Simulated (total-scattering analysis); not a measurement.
# Which pairs make the peaks of G(r)? The case of liquid KI

The sample is liquid KI at 1200 K, 600 atoms in a periodic box. The method: classical molecular dynamics, Lennard-Jones and Coulomb ion parameters for SPC/E (Joung and Cheatham, J. Phys. Chem. B 112, 9020 (2008)), full charges. The density is 2.00 g/cm³. All curves are averages over 8.4 ps. How it was made: 600 atoms placed at random at 2.6 g/cm³, melted at 1800 K for 8 ps, cooled at 100 K/ps. Whether it lies above its melting point isn't tested.

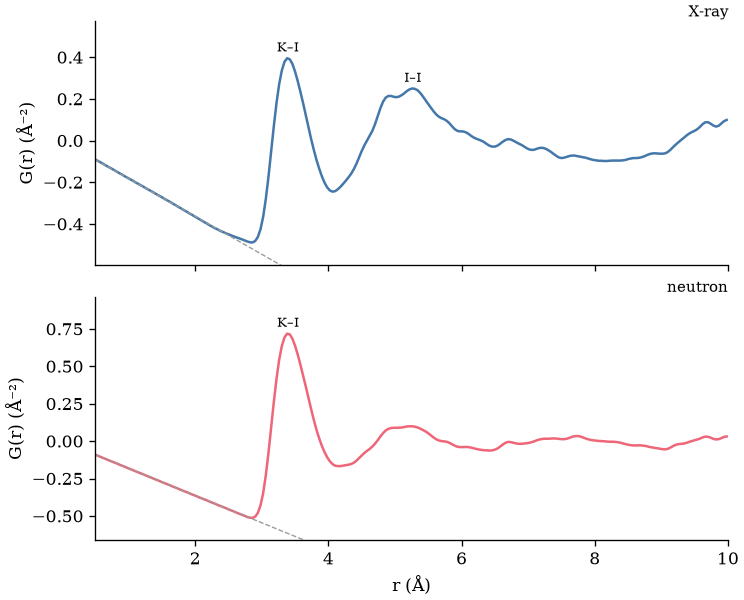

In the X-ray curve the peak at 3.39 Å comes mainly from K–I pairs and that at 5.27 Å from I–I pairs. In the neutron curve the peak at 3.39 Å comes mainly from K–I pairs. X-rays bring out I–I (54 % of their weight at Q = 0, 35 % for neutrons), neutrons K–K (17 % against 7 %). At small r no two atoms meet, and G(r) follows −4πρ₀r (dashed) with ρ₀ = 0.0145 atoms per Å³. Measured curves are checked by that slope. The curves include the broadening of a measurement up to Q = 30 Å⁻¹ with a Lorch window.

Unless a measurement is named, the values are calculated.

The run (LAMMPS, dynamics of 15148 steps in all, KI, 600 atoms) took 27 s on 1 thread of Arm Neoverse V1, shared host.
